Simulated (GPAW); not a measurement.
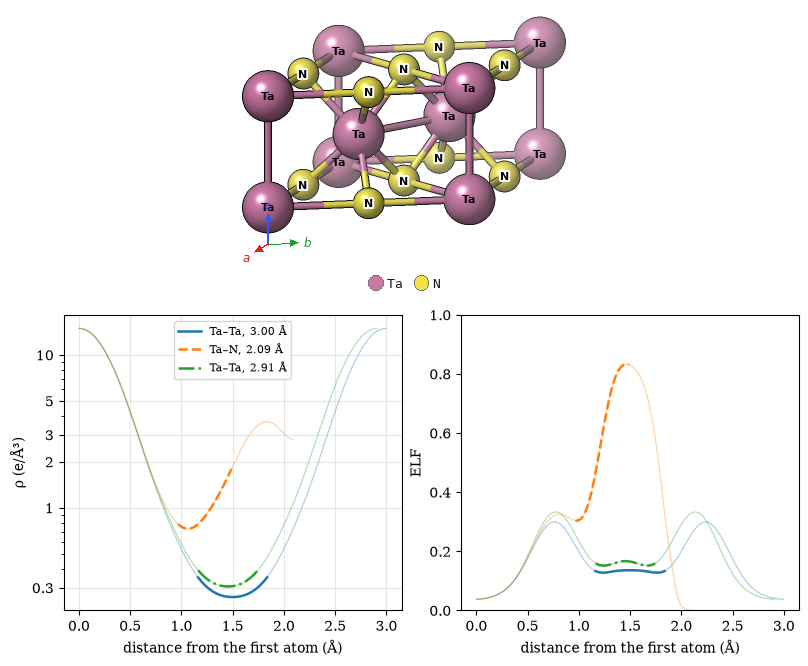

Figure 1: TaN. Valence charge density (pseudo) and electron localisation function along straight lines between neighbouring atoms. Thin, pale parts lie inside the atomic spheres. The structure is drawn too.

Space group P6/mmm; computed pressure about 8 GPa in this cell.

Theory: GPAW, Kohn-Sham DFT of a periodic cell, PBE, GPAW PAW data sets (gpaw-data 1.2.1).

The density is the valence pseudo-density of a PAW calculation; it isn't the true density close to the nuclei.

Question: What can be read from the curves?

Answer: Ta–Ta (3.00 Å): ρ at the midpoint is about 0.26 e/Å³; the ELF is about 0.15 at the midpoint (no localised pair shows between them).
Ta–N (2.09 Å): the density is about 0.73 e/Å³ at the midpoint; the ELF peaks at about 0.85 in the valence shell of N, 0.6 Å from its nucleus, and is about 0.30 at the midpoint.
Ta–Ta (2.91 Å): ρ at the midpoint is about 0.31 e/Å³; the ELF is about 0.15 at the midpoint (no localised pair shows between them).

Cost: the GPAW run behind this (6 atoms in its input) took 49 s on one thread of Arm Neoverse V1. The host was shared with other jobs.
